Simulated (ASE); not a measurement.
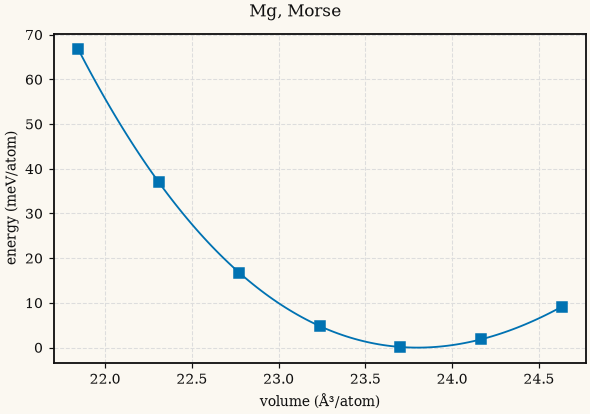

How it was computed, with ASE ASE 3.29.0: interatomic potential or force field; energies at scaled volumes of the given cell, shape and fractions fixed unless a setting frees them, counted from the fit's minimum, third-order Birch-Murnaghan fit.

- method: Morse
- potentials: Morse

Structure:
```xyz
2
Lattice="3.2093 0.0000 0.0000 -1.6046 2.7793 0.0000 0.0000 0.0000 5.2103" Properties=species:S:1:pos:R:3 pbc="T T T"
Mg    1.6047    0.9264    3.9077
Mg    0.0000    1.8529    1.3026
```

Energy against volume for Mg, space group P6_3/mmc (No. 194).

A third-order Birch–Murnaghan fit gives V0 = 23.80 Å³/atom, B0 = 109 GPa and B′ = 5.9. The energy is 66.87 meV/atom at volume 21.84 Å³/atom and 9.15 meV/atom at 24.63 Å³/atom; the lowest computed point is at volume 23.70 Å³/atom (0.14 meV/atom), and no other minimum shows.

Limits of the calculation: pair parameters drawn not fitted; shape and atomic fractions are frozen while scaling, which makes layered, chain and framework solids too stiff.

Timing: the ASE run behind this took 0.86 s (wall time) on one thread of Arm Neoverse V1. The host was shared, so the time is rough.
